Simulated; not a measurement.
System: CdS (Greenockite), space group P6_3mc.

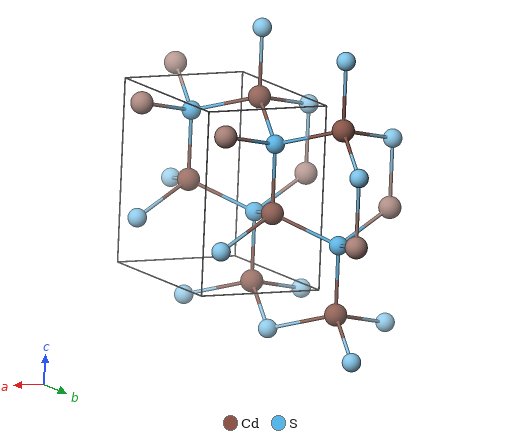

The structure (cadmium brown, sulfur blue). 1×2×1 cells are drawn. Some periodic images of atoms are drawn too.

```xyz
4
Lattice="4.0738 0.0000 0.0000 -2.0369 3.5281 0.0000 0.0000 0.0000 6.6388" Properties=species:S:1:pos:R:3 pbc="T T T"
Cd    0.0000    2.3520   -0.0036
Cd    2.0369    1.1760    3.3158
S     0.0000    2.3520    2.4931
S     2.0369    1.1760    5.8125
```

Computed with an electronic-structure code: DFT LDA, scalar-relativistic, plane waves, PAW; PAW set soft_1. Settings: cutoff 420 eV, 9×9×4 k-mesh, fixed occupations, search for lower states off, third order supercell 3×3×2, pair cutoff 4.928 Å, distances inside cutoff 4, atoms in the supercell 72, q-mesh of the transport sums 15×15×7, isotopes natural, dipole term asked on, 3×3×2 supercell, PAW set soft 1. The conductivities include the coherence part between close branches; the shares for grains, isotopes, branches and paths are of the relaxation-time populations alone. Cubic couplings among atoms farther apart than the pair cutoff are dropped, and neither the cutoff nor the q-mesh was shown to be converged here.

Phonopy on the run's constants, 17x17x9 mesh, Gaussian sigma 2.4 cm⁻¹.

The database entry behind the starting cell differs from later determinations by our own check (about 0.35 % long), so it need not match the best structure at ambient conditions.

Predict the modes against wavenumber.

The top quarter of the spectrum is 89 % motion of S, the lightest element. The most distinct maxima of the modes (Cd) lie at 50, 139 and 271 cm⁻¹, the highest at 49.6 cm⁻¹.

The modes has structure finer than the step of the table below, so its rows give means over 25 cm⁻¹, whole bins alone (the curve runs from -10 to 328 cm⁻¹). Peaks (cm⁻¹: height): Cd 49.6: 0.112, 138.9: 0.0945, 270.8: 0.0224; S 47.4: 0.0202, 270.8: 0.137, 298.5: 0.164.

The modes by wavenumber; means over each step; values in 1/cm⁻¹/cell:

| wavenumber (cm⁻¹) | Cd | S |
| --- | --- | --- |
| 25 | 0.0111 | 0.00271 |
| 50 | 0.0897 | 0.0157 |
| 75 | 0.0401 | 0.00530 |
| 100 | 0.00793 | 0.00119 |
| 125 | 0.0385 | 0.00216 |
| 150 | 0.0247 | 4.0e-4 |
| 175 | 0 | 0 |
| 200 | 0 | 0 |
| 225 | 3.2e-6 | 1.1e-5 |
| 250 | 0.00525 | 0.0230 |
| 275 | 0.0150 | 0.105 |
| 300 | 0.00734 | 0.0839 |

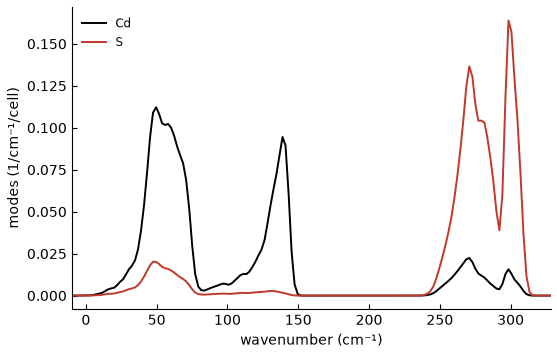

Modes, plotted against wavenumber.

Measured cost of this study's runs, whether or not they are used above (LDA, CdS, cutoff 420 eV), all on 1 × NVIDIA GB200 (shared by up to 2 runs) with 18 threads of Arm Neoverse V2, shared host:

| run | atoms | k-mesh | supercell | third-order supercell | dense mesh | runs | wall time |
| --- | --- | --- | --- | --- | --- | --- | --- |
| SCF | 4 | 6×6×4 | – | – | – | 1 | 0.86 s |
| cell relaxation | 4 | 9×9×4 | – | – | – | 2 | 1.7 to 4 s each |
| finite-displacement phonons and thermal conductivity | 4 in the unit cell | 9×9×4 | 3×3×2 | 3×3×2 | 15×15×7 | 1 | 14 min |

[Logs are printed without paths, hosts, clocks, repeated set-up lines and the standing remarks that a program may print on its own settings, such as how far it seeks lower states.]

[Hosts, paths, dates, database ids (printed as entryN), source tags and the programs' standing remarks are cut or masked in the printed files.]

[A step with changed settings may run another functional than the one named; its input shows which.]
